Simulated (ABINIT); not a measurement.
# Hubbard response calculation of NaVP (part 1 of 4)

System: NaVP (3 atoms in the cell).
Method: Kohn-Sham DFT of a periodic cell, PBE, DFT+U, unnamed-code PAW PBE default generated set, frozen core, spin-polarised (ABINIT 10.8.3).

The structure was made by swapping elements on the sites of another compound; it need not be a known phase.

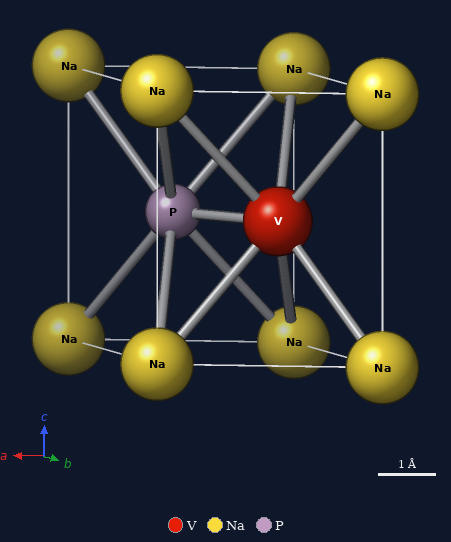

*The structure (ball-and-stick view of the cell of the calculation, seen at an oblique angle). An atom can appear more than once, as a periodic image.*

Near neighbours in the periodic cell (some may lie outside the picture): V has 6 Na at 3.35 Å and 3 P at 2.31 Å; Na has 6 P at 3.35 Å and 6 V at 3.35 Å; P has 6 Na at 3.35 Å and 3 V at 2.31 Å.

## Results in brief

```tsv
quantity	value
outcome	converged
space group (tolerance 0.01 Å)	P-6m2 (187)
electrons treated	27
free energy	−3450.3986 eV
Fermi energy	3.777 eV
gap on the k-point mesh	none (metallic)
net moment of the cell	2.95 μB
pressure	3.02 GPa
largest force (length of the vector)	under 0.001 eV/Å
hardware	1 thread of Arm Neoverse V1, 112 GiB of memory available, shared host
wall time	7.2 min
peak memory	0.38 GiB
```

## Remarks

Settings chosen away from the usual ones: diemix set to 0.3. Points of doubt noted for this run: cell small for linear response; PAW spheres overlap.

## The input
```
ndtset 3

pp_dirpath "./"
pseudos "V.GGA_PBE-dft.xml, Na.GGA_PBE-dft.xml, P.GGA_PBE-dft.xml"

structure "poscar:POSCAR"
natom 3

ecut 15.4
pawecutdg 30.8
pawxcdev 0
pawovlp 30

kptopt 2
ngkpt 4 4 3
nshiftk 1
shiftk 0.0 0.0 0.0

ixc 11

nband 18
occopt 3
tsmear 0.05 eV

nsppol 2
spinat
     0.0000000000     0.0000000000     2.0000000000
     0.0000000000     0.0000000000     0.0000000000
     0.0000000000     0.0000000000     0.0000000000
nsym 1

usepawu 1
lpawu 2 -1 -1
upawu 2.0 0.0 0.0 eV
jpawu 0.0 0.0 0.0 eV
dmatpuopt 3

nstep 120
diemix 0.3
tolvrs 1.0e-9

prteig 0
prtebands 0
prtden 0
prtwf 0

irdwfk 1
macro_uj 1
pawujat 1
pawujv1 -0.1 eV
pawujv2 0.05 eV
pawujv3 0.1 eV
```

## File POSCAR
```
NaVP
1.0
    4.0010284200      0.0000000000      0.0000000000
   -2.0005142100      3.4649922600      0.0000000000
    0.0000000000      0.0000000000      4.8539149600
V Na P
1 1 1
Direct
    0.3333333300      0.6666666700      0.5000000000  V
    0.0000000000      0.0000000000      0.0000000000  Na
    0.6666666700      0.3333333300      0.5000000000  P
```

## File gs.abi
```
pp_dirpath "./"
pseudos "V.GGA_PBE-dft.xml, Na.GGA_PBE-dft.xml, P.GGA_PBE-dft.xml"

structure "poscar:POSCAR"
natom 3

ecut 15.4
pawecutdg 30.8
pawxcdev 0
pawovlp 30

kptopt 2
ngkpt 4 4 3
nshiftk 1
shiftk 0.0 0.0 0.0

ixc 11

nband 18
occopt 3
tsmear 0.05 eV

nsppol 2
spinat
     0.0000000000     0.0000000000     2.0000000000
     0.0000000000     0.0000000000     0.0000000000
     0.0000000000     0.0000000000     0.0000000000
nsym 1

usepawu 1
lpawu 2 -1 -1
upawu 2.0 0.0 0.0 eV
jpawu 0.0 0.0 0.0 eV
dmatpuopt 3

nstep 120
diemix 0.3
tolvrs 1.0e-9

prteig 0
prtebands 0
prtden 0
```

Run as:
```bash
abinit gs.abi > log 2>&1
ln -s gso_WFK runi_DS1_WFK
ln -s gso_WFK runi_DS2_WFK
ln -s gso_WFK runi_DS3_WFK
abinit run.abi > log 2>&1
lruj runo_DS1_LRUJ.nc runo_DS2_LRUJ.nc runo_DS3_LRUJ.nc > lruj.log 2>&1
```

## Log
```
.Version 10.8.3 of ABINIT
 DATASET    1 : space group P1 (#  1); Bravais aP (primitive triclinic)
================================================================================
 Values of the parameters that define the memory need for DATASET  1.
     intxc =       0    ionmov =       0      iscf =      17    lmnmax =      31
     lnmax =       9     mgfft =      36  mpssoang =       4    mqgrid =    3001
     natom =       3  nloc_mem =       2    nspden =       2   nspinor =       1
    nsppol =       2      nsym =       1    n1xccc =       1    ntypat =       3
    occopt =       3   xclevel =       2
       mpw =        1320          nfft =       32400          nkpt =          26
 PAW method is used; the additional fine FFT grid is defined by:
   mgfftf=        48    nfftf =     76800
================================================================================
================================================================================

 DATASET    2 : space group P1 (#  1); Bravais aP (primitive triclinic)
================================================================================
 Values of the parameters that define the memory need for DATASET  2.
     intxc =       0    ionmov =       0      iscf =      17    lmnmax =      31
     lnmax =       9     mgfft =      36  mpssoang =       4    mqgrid =    3001
     natom =       3  nloc_mem =       2    nspden =       2   nspinor =       1
    nsppol =       2      nsym =       1    n1xccc =       1    ntypat =       3
    occopt =       3   xclevel =       2
       mpw =        1320          nfft =       32400          nkpt =          26
 PAW method is used; the additional fine FFT grid is defined by:
   mgfftf=        48    nfftf =     76800
================================================================================
================================================================================

 DATASET    3 : space group P1 (#  1); Bravais aP (primitive triclinic)
================================================================================
 Values of the parameters that define the memory need for DATASET  3.
     intxc =       0    ionmov =       0      iscf =      17    lmnmax =      31
     lnmax =       9     mgfft =      36  mpssoang =       4    mqgrid =    3001
     natom =       3  nloc_mem =       2    nspden =       2   nspinor =       1
    nsppol =       2      nsym =       1    n1xccc =       1    ntypat =       3
    occopt =       3   xclevel =       2
       mpw =        1320          nfft =       32400          nkpt =          26
 PAW method is used; the additional fine FFT grid is defined by:
   mgfftf=        48    nfftf =     76800
================================================================================
================================================================================

--------------------------------------------------------------------------------
------------- Echo of variables that govern the present computation ------------
--------------------------------------------------------------------------------
 -outvars: echo values of preprocessed input variables --------
            acell      1.0000000000E+00  1.0000000000E+00  1.0000000000E+00 Bohr
              amu      5.09415000E+01  2.29897680E+01  3.09737620E+01
         atvshift1      -0.00367   -0.00367   -0.00367   -0.00367   -0.00367
                        -0.00367   -0.00367   -0.00367   -0.00367   -0.00367
                         0.00000    0.00000    0.00000    0.00000    0.00000
                         0.00000    0.00000    0.00000    0.00000    0.00000
                         0.00000    0.00000    0.00000    0.00000    0.00000
                         0.00000    0.00000    0.00000    0.00000    0.00000
         atvshift2       0.00184    0.00184    0.00184    0.00184    0.00184
                         0.00184    0.00184    0.00184    0.00184    0.00184
                         0.00000    0.00000    0.00000    0.00000    0.00000
                         0.00000    0.00000    0.00000    0.00000    0.00000
                         0.00000    0.00000    0.00000    0.00000    0.00000
                         0.00000    0.00000    0.00000    0.00000    0.00000
         atvshift3       0.00367    0.00367    0.00367    0.00367    0.00367
                         0.00367    0.00367    0.00367    0.00367    0.00367
                         0.00000    0.00000    0.00000    0.00000    0.00000
                         0.00000    0.00000    0.00000    0.00000    0.00000
                         0.00000    0.00000    0.00000    0.00000    0.00000
                         0.00000    0.00000    0.00000    0.00000    0.00000
           diemix      3.00000000E-01
        dmatpuopt           3
             ecut      1.54000000E+01 Hartree
           irdwfk           1
              ixc          11
           jdtset        1    2    3
           kptopt           2
         kptrlatt        4    0    0      0    4    0      0    0    3
          kptrlen      2.75177097E+01
            lpawu           2      -1      -1
         macro_uj        1
            natom           3
            nband          18
        natvshift        5
           ndtset           3
            ngfft          30      30      36
          ngfftdg          40      40      48
             nkpt          26
           nspden           2
           nsppol           2
            nstep         120
             nsym           1
           ntypat           3
           occopt           3
        pawecutdg      3.08000000E+01 Hartree
          pawovlp      3.0000000000E+01
           pawujv1    -3.6749322176E-03 Hartree
           pawujv2     1.8374661088E-03 Hartree
           pawujv3     3.6749322176E-03 Hartree
         pawxcdev           0
           prtden           0
        prtebands           0
           prteig           0
            prtwf           0
            rprim      7.5608479358E+00  0.0000000000E+00  0.0000000000E+00
                      -3.7804239679E+00  6.5478863998E+00  0.0000000000E+00
                       0.0000000000E+00  0.0000000000E+00  9.1725699128E+00
          spgroup           1
           spinat      0.0000000000E+00  0.0000000000E+00  2.0000000000E+00
                       0.0000000000E+00  0.0000000000E+00  0.0000000000E+00
                       0.0000000000E+00  0.0000000000E+00  0.0000000000E+00
           tolvrs      1.00000000E-09
           tsmear      1.83746611E-03 Hartree
            typat      1  2  3
            upawu      7.34986444E-02  0.00000000E+00  0.00000000E+00 Hartree
          usepawu           1
           useylm           1
           xangst     -2.0005142099E-08  2.3099948515E+00  2.4269574800E+00
                       0.0000000000E+00  0.0000000000E+00  0.0000000000E+00
                       2.0005142300E+00  1.1549974085E+00  2.4269574800E+00
            xcart     -3.7804239677E-08  4.3652576217E+00  4.5862849564E+00
                       0.0000000000E+00  0.0000000000E+00  0.0000000000E+00
                       3.7804240057E+00  2.1826287781E+00  4.5862849564E+00
             xred      3.3333333000E-01  6.6666667000E-01  5.0000000000E-01
                       0.0000000000E+00  0.0000000000E+00  0.0000000000E+00
                       6.6666667000E-01  3.3333333000E-01  5.0000000000E-01
            znucl       23.00000   11.00000   15.00000

================================================================================

 chkinp: Checking input parameters for consistency, jdtset=   1.

 chkinp: Checking input parameters for consistency, jdtset=   2.

 chkinp: Checking input parameters for consistency, jdtset=   3.

================================================================================
== DATASET  1 ==================================================================

--- !DatasetInfo
iteration_state: {dtset: 1, }
dimensions: {natom: 3, nkpt: 26, mband: 18, nsppol: 2, nspinor: 1, nspden: 2, mpw: 1320, }
cutoff_energies: {ecut:  15.4, pawecutdg:  30.8, }
electrons: {nelect:   2.70000000E+01, charge:   0.00000000E+00, occopt:   3.00000000E+00, tsmear:   1.83746611E-03, }
meta: {optdriver: 0, ionmov: 0, optcell: 0, iscf: 17, paral_kgb: 0, }
...

 Exchange-correlation functional for the present dataset will be:
  GGA: Perdew-Burke-Ernzerhof functional - ixc=11
  J.P.Perdew, K.Burke, M.Ernzerhof, PRL 77, 3865 (1996)

 Real(R)+Recip(G) space primitive vectors, cartesian coordinates (Bohr,Bohr^-1):
 R(1)=  7.5608479  0.0000000  0.0000000  G(1)=  0.1322603  0.0763605  0.0000000
 R(2)= -3.7804240  6.5478864  0.0000000  G(2)=  0.0000000  0.1527210  0.0000000
 R(3)=  0.0000000  0.0000000  9.1725699  G(3)=  0.0000000  0.0000000  0.1090207
 Unit cell volume ucvol=  4.5411168E+02 bohr^3
 Angles (23,13,12)=  9.00000000E+01  9.00000000E+01  1.20000000E+02 degrees

 Coarse grid specifications (used for wave-functions):

 getcut: wavevector=  0.0000  0.0000  0.0000  ngfft=  30  30  36
         ecut(hartree)=     15.400   => boxcut(ratio)=   2.22170

 getcut : COMMENT -
  Note that boxcut > 2.2 ; recall that boxcut=Gcut(box)/Gcut(sphere) = 2
  is sufficient for exact treatment of convolution.
  Such a large boxcut is a waste : you could raise ecut
  e.g. ecut=   19.003461 Hartrees makes boxcut=2

 Fine grid specifications (used for densities):

 getcut: wavevector=  0.0000  0.0000  0.0000  ngfft=  40  40  48
         ecut(hartree)=     30.800   => boxcut(ratio)=   2.09464

--- Pseudopotential description ------------------------------------------------
- pspini: atom type   1  psp file is ./V.GGA_PBE-dft.xml
 Pseudopotential format is: paw10
 basis_size (lnmax)=  9 (lmn_size= 31), orbitals=   0   0   0   1   1   2   2   2   3
 Spheres core radius: rc_sph= 2.63805767
 Shapefunction is NUMERIC type: directly read from atomic data file
 Radius for shape functions =  2.63805767
 Compensation charge density is not taken into account in XC energy/potential

- pspini: atom type   2  psp file is ./Na.GGA_PBE-dft.xml
 Pseudopotential format is: paw10
 basis_size (lnmax)=  6 (lmn_size= 14), orbitals=   0   0   0   1   1   2
 Spheres core radius: rc_sph= 2.63805767
 Shapefunction is NUMERIC type: directly read from atomic data file
 Radius for shape functions =  2.63805767
 Compensation charge density is not taken into account in XC energy/potential

- pspini: atom type   3  psp file is ./P.GGA_PBE-dft.xml
 Pseudopotential format is: paw10
 basis_size (lnmax)=  6 (lmn_size= 18), orbitals=   0   0   1   1   2   2
 Spheres core radius: rc_sph= 2.62860904
 Shapefunction is NUMERIC type: directly read from atomic data file
 Radius for shape functions =  2.62860904
 Compensation charge density is not taken into account in XC energy/potential

   1.20578992E+03                                ecore*ucvol(ha*bohr**3)
--------------------------------------------------------------------------------

-inwffil : will read wavefunctions from disk file runi_DS1_WFK

 ******************************************
 DFT+U Method used: FLL
 ******************************************

================================================================================

--- !BeginCycle
iteration_state: {dtset: 1, }
solver: {iscf: 17, nstep: 120, nline: 4, wfoptalg: 10, }
tolerances: {tolvrs: 1.00E-09, }
...

     iter   Etot(hartree)      deltaE(h)  residm     nres2   difmagsph maxmagsph
 ETOT  1  -126.81192529170    -1.268E+02 2.415E-07 2.384E-02 2.663E+00 2.663E+00
 ETOT  2  -126.81187764318     4.765E-05 1.104E-07 6.208E-04 1.451E-02 2.649E+00
 ETOT  3  -126.81187663683     1.006E-06 1.837E-08 2.838E-04 4.159E-04 2.649E+00
 ETOT  4  -126.81187559804     1.039E-06 4.616E-08 2.078E-05 4.290E-04 2.649E+00
 ETOT  5  -126.81187559878    -7.382E-10 2.762E-08 7.102E-06 1.228E-04 2.649E+00
 ETOT  6  -126.81187562257    -2.379E-08 5.067E-09 8.626E-07 9.107E-05 2.649E+00
 ETOT  7  -126.81187562682    -4.254E-09 8.250E-09 1.996E-07 1.077E-05 2.649E+00
 ETOT  8  -126.81187563084    -4.025E-09 1.186E-09 6.719E-08 4.591E-05 2.649E+00
 ETOT  9  -126.81187563301    -2.166E-09 2.747E-09 3.681E-08 2.035E-05 2.649E+00
 ETOT 10  -126.81187563315    -1.345E-10 3.309E-10 3.822E-09 6.585E-06 2.649E+00
 ETOT 11  -126.81187563339    -2.453E-10 3.617E-10 1.787E-09 5.429E-06 2.649E+00
 ETOT 12  -126.81187563345    -5.772E-11 1.004E-10 6.061E-10 2.344E-06 2.649E+00

 At SCF step   12       nres2   =  6.06E-10 < tolvrs=  1.00E-09 =>converged.

 Cartesian components of stress tensor (hartree/bohr^3)
  sigma(1 1)= -1.62109812E-04  sigma(3 2)= -6.80526124E-10
  sigma(2 2)= -1.62109078E-04  sigma(3 1)=  1.51101458E-10
  sigma(3 3)=  3.32598097E-05  sigma(2 1)=  7.31879094E-10

--- !ResultsGS
iteration_state: {dtset: 1, }
comment   : Summary of ground state results
lattice_vectors:
- [  7.5608479,   0.0000000,   0.0000000, ]
- [ -3.7804240,   6.5478864,   0.0000000, ]
- [  0.0000000,   0.0000000,   9.1725699, ]
lattice_lengths: [   7.56085,    7.56085,    9.17257, ]
lattice_angles: [ 90.000,  90.000, 120.000, ] # degrees, (23, 13, 12)
lattice_volume:   4.5411168E+02
convergence: {deltae: -5.772E-11, res2:  6.061E-10, residm:  1.004E-10, diffor: null, }
etotal    :  -1.26811876E+02
entropy   :   0.00000000E+00
fermie    :   1.38241754E-01
cartesian_stress_tensor: # hartree/bohr^3
- [ -1.62109812E-04,   7.31879094E-10,   1.51101458E-10, ]
- [  7.31879094E-10,  -1.62109078E-04,  -6.80526124E-10, ]
- [  1.51101458E-10,  -6.80526124E-10,   3.32598097E-05, ]
pressure_GPa:   2.8534E+00
xred      :
- [  3.3333E-01,   6.6667E-01,   5.0000E-01,  V]
- [  0.0000E+00,   0.0000E+00,   0.0000E+00, Na]
- [  6.6667E-01,   3.3333E-01,   5.0000E-01,  P]
cartesian_forces: # hartree/bohr
- [ -5.23559171E-07,   1.80805246E-07,  -4.04005879E-08, ]
- [  6.78119315E-08,   4.22050176E-08,  -3.04299977E-08, ]
- [  4.55747240E-07,  -2.23010264E-07,   7.08305856E-08, ]
force_length_stats: {min:   8.54734247E-08, max:   5.55371002E-07, mean:   3.84383039E-07, }
...

 Integrated electronic and magnetization densities in atomic spheres:
```
